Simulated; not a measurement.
# 1T-VS₂ monolayer: density of states by element and shell

1T-VS₂ monolayer, with a = 3.090 Å in the plane. Computed with PBEsol (a plane-wave cutoff of 420 eV and 18 × 18 × 1 k-points). Moments: V 0.2 μB, on a single atom of the cell; whether another order lies lower isn't shown here. The curves are smoothed (Gaussian, σ = 0.12 eV). Zero is the Fermi level.

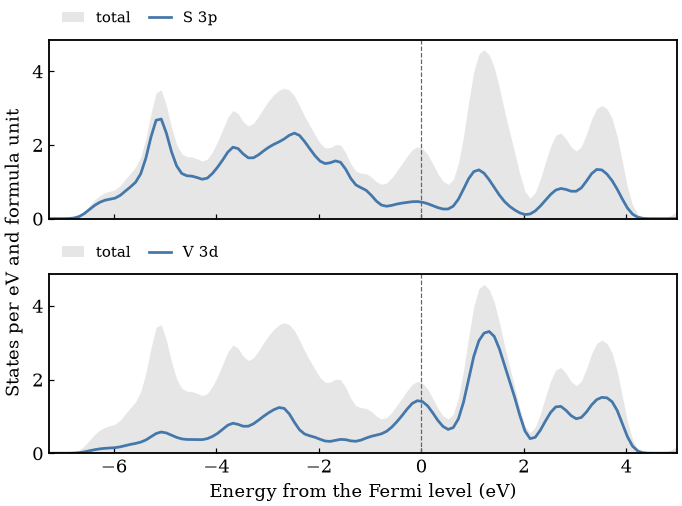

At the Fermi level the density of states is 2.0 states per eV and formula unit, mostly V 3d (74 %) with S 3p (23 %). The Fermi level lies at a peak of the curve, which within 1.5 eV falls to 0.93 below and 0.93 above. The tallest filled peak in the plot stands near −2.7 eV and is mostly S 3p (63 %) with V 3d (33 %). From the Fermi level filled states run without a break down to −6.7 eV; the lowest 1 eV of this range is mainly S 3p (71 %) with V 3d (19 %).

Measured cost: 7.2 s on 4 threads of Intel Xeon Platinum 8488C (Sapphire Rapids), shared host (SCF, states at listed k-points, fields at the nuclei and DOS, PBEsol, spin-polarised, VS2, 3 atoms, k-mesh 18×18×1, cutoff 420 eV).
